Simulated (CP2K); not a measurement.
**PM3 run of NF3 (nitrogen trifluoride)**

What is the vertical ionisation energy of NF3 (nitrogen trifluoride) at PM3? 

The results are computed with CP2K 2026.2.

**Experimental background.**

From NIST CCCBDB, for the gas: dipole moment 0.23 D.

How close the calculation comes is told below.

**1. The system as given**

NF3 has 4 atoms, charge 0, and is taken as a singlet. As SMILES, `FN(F)F`. The coordinates come from a PBE0-D4/def2-TZVP relaxation.

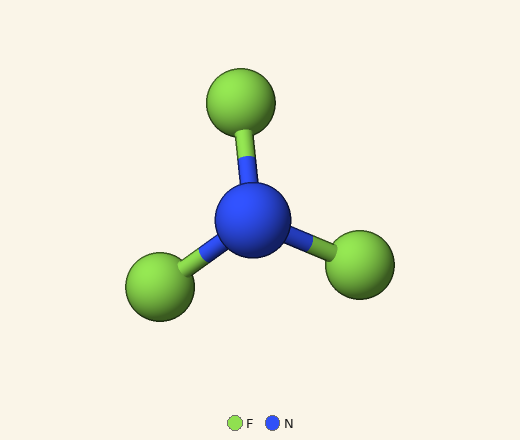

Viewed from a chosen angle; fluorine green, nitrogen blue.

**2. A single-point energy at PM3**

Contents of gas.inp:

```
&GLOBAL
  PROJECT gas
  RUN_TYPE ENERGY
  PRINT_LEVEL MEDIUM
&END

&FORCE_EVAL
  METHOD QS
  &DFT
    &QS
      METHOD PM3
      EPS_DEFAULT 1.0E-10
      &SE
        &COULOMB
          CUTOFF [angstrom] 50
          RC_RANGE [angstrom] 0
        &END
        &EXCHANGE
          CUTOFF [angstrom] 50
          RC_RANGE [angstrom] 0
        &END
      &END
    &END
    ! cluster boundary conditions
    &POISSON
      PERIODIC NONE
      POISSON_SOLVER ANALYTIC
    &END
    &SCF
      SCF_GUESS ATOMIC
      EPS_SCF 1.0E-06
      MAX_SCF 80
      ADDED_MOS 8
      &DIAGONALIZATION
        ALGORITHM STANDARD
      &END
      &MIXING
        METHOD DIRECT_P_MIXING
        ALPHA 0.4
      &END
    &END
    ! extra output
    &PRINT
      &MOMENTS
        PERIODIC F
        REFERENCE COM
        MAX_MOMENT 1
      &END
      &MO ON
        ENERGIES T
        OCCUPATION_NUMBERS T
        NDIGITS 6
        &EACH
          QS_SCF 0
        &END
        ADD_LAST NUMERIC
      &END
      &HIRSHFELD OFF
      &END
    &END
  &END
  &SUBSYS
    ! box in angstrom
    &CELL
      ABC 17.3 18.1 17.6
      PERIODIC NONE
    &END
    &COORD
      F      9.275145     9.013430     9.577685
      N      9.014555     8.938940     8.244505
      F      8.024855     8.006600     8.198515
      F      8.329985    10.093400     8.022315
    &END
  &END
&END
```

Launch:

```
$ OMP_NUM_THREADS=1 cp2k.psmp gas.inp > gas.out
```

Standard output:

```text
CP2K| version string:                                       CP2K version 2026.2
[...]
 GLOBAL| Method name                                                        CP2K
[...]
 GLOBAL| Run type                                                         ENERGY
[...]
 *** WARNING in qs_environment.F:2210 :: More added MOs requested than     ***
 *** available. The full set of unoccupied MOs will be used. Use           ***
 *** 'ADDED_MOS -1' to always use all available MOs and to get rid of this ***
[...]
                             - Atoms:                                          4
[...]
                             - Spherical basis functions:                     16
[...]
 Number of electrons:                                                         26
[...]
     1 P_Mix/Diag. 0.40E+00    0.0     0.78231369       -51.6088900547 -5.16E+01
[...]
    16 DIIS/Diag.  0.10E-06    0.0     0.00000020       -54.3354165289 -2.89E-11
  *** SCF run converged in    16 steps ***
  Core-core repulsion energy [eV]:                           1672.81376591937305
  Core Hamiltonian energy [eV]:                             -2553.79347663559156
  Two-electron integral energy [eV]:                        -1195.12433091746129
  Electronic energy [eV]:                                   -3151.35564209432232
  Total energy [eV]:                                        -1478.54187617494949
  Atomic reference energy [eV]:                              1477.52286948335723
  Heat of formation [kcal/mol]:                               -23.49885441429877
[...]
 SE_DIPOLE| Moment [Debye]          0.07338101      -0.01547473      -0.05531550
 SE_DIPOLE| Derivative [a.u.]       0.00000000       0.00000000       0.00000000
 ENERGY| Total FORCE_EVAL ( QS ) energy [hartree]            -54.335416528943284
[...]
```

Wall time 0.26 s (1 thread of Arm Neoverse V1, shared host).

**3. The doublet cation**

Contents of mol.inp:

```
&force_eval
  method QUICKSTEP
  &dft
    charge 1
    multiplicity 2
    uks T
    ! Quickstep
    &qs
      method PM3
      eps_default 1.0E-10
      &se
        &coulomb
          cutoff [angstrom] 50
          rc_range [angstrom] 0
        &end
        &exchange
          cutoff [angstrom] 50
          rc_range [angstrom] 0
        &end
      &end
    &end
    ! isolated system
    &poisson
      periodic NONE
      poisson_solver ANALYTIC
    &end
    ! SCF settings
    &scf
      scf_guess ATOMIC
      eps_scf 1.0E-06
      max_scf 80
      added_mos 8
      &diagonalization
        algorithm STANDARD
      &end
      &mixing
        method DIRECT_P_MIXING
        alpha 0.4
      &end
    &end
    &print
      &moments
        periodic F
        reference COM
        max_moment 1
      &end
      &mo ON
        energies T
        occupation_numbers T
        ndigits 6
        &each
          qs_scf 0
        &end
        add_last NUMERIC
      &end
      &hirshfeld OFF
      &end
    &end
  &end
  ! structure
  &subsys
    &cell
      abc 17.3 18.1 17.6
      periodic NONE
    &end
    &coord
      F      9.275145     9.013430     9.577685
      N      9.014555     8.938940     8.244505
      F      8.024855     8.006600     8.198515
      F      8.329985    10.093400     8.022315
    &end
  &end
&end

&global
  project_name mol
  run_type ENERGY
  print_level MEDIUM
&end
```

Launch:

```
$ OMP_NUM_THREADS=1 cp2k.psmp -i mol.inp > mol.out 2>&1
```

Standard output:

```text
CP2K| version string:                                       CP2K version 2026.2
[...]
 GLOBAL| Method name                                                        CP2K
[...]
 GLOBAL| Run type                                                         ENERGY
[...]
 *** WARNING in qs_environment.F:2191 :: More ADDED_MOs requested for beta ***
 *** spin than available.                                                  ***
 *** WARNING in qs_environment.F:2210 :: More added MOs requested than     ***
 *** available. The full set of unoccupied MOs will be used. Use           ***
 *** 'ADDED_MOS -1' to always use all available MOs and to get rid of this ***
[...]
                             - Atoms:                                          4
[...]
                             - Spherical basis functions:                     16
[...]
 Number of electrons:                                                         13
[...]
     1 P_Mix/Diag. 0.40E+00    0.0     0.44601161       -50.9229677849 -5.09E+01
[...]
    17 DIIS/Diag.  0.11E-06    0.0     0.00000012       -53.8823702643 -6.07E-12
  *** SCF run converged in    17 steps ***
  Core-core repulsion energy [eV]:                           1672.81376591937305
  Core Hamiltonian energy [eV]:                             -2485.45851662209225
  Two-electron integral energy [eV]:                        -1307.13821932111045
  Electronic energy [eV]:                                   -3139.02762628264736
  Total energy [eV]:                                        -1466.21386036327431
  Atomic reference energy [eV]:                              1477.52286948335723
  Heat of formation [kcal/mol]:                               260.79196640755140
[...]
 SE_DIPOLE| Moment [Debye]         -1.77016668       0.37137047       1.33354018
 SE_DIPOLE| Derivative [a.u.]       0.00000000       0.00000000       0.00000000
 ENERGY| Total FORCE_EVAL ( QS ) energy [hartree]            -53.882370264311476
[...]
```

It took 0.28 s on 1 thread of Arm Neoverse V1, shared host.

**4. What came out**

Level: PM3.

```
                                          quantity           value
                         singlet NF3: total energy    -54.33542 Eh
                        singlet NF3: dipole moment          0.09 D
                          singlet NF3: HOMO energy       -12.50 eV
                          singlet NF3: LUMO energy         0.72 eV
                        singlet NF3: HOMO–LUMO gap        13.22 eV
                    singlet NF3: heat of formation  -23.5 kcal/mol
                      doublet cation: total energy    -53.88237 Eh
doublet cation: HOMO energy (highest over α and β)       -21.46 eV
 doublet cation: LUMO energy (lowest over α and β)       -12.15 eV
                 doublet cation: heat of formation  260.8 kcal/mol
vertical ionisation energy (to the doublet cation)       12.328 eV
```

What this shows: Removing an electron at fixed nuclei costs 12.33 eV (1189 kJ/mol). The measured dipole moment is 0.23 D (NIST CCCBDB); the computed value is 0.14 D (59 %) too low.
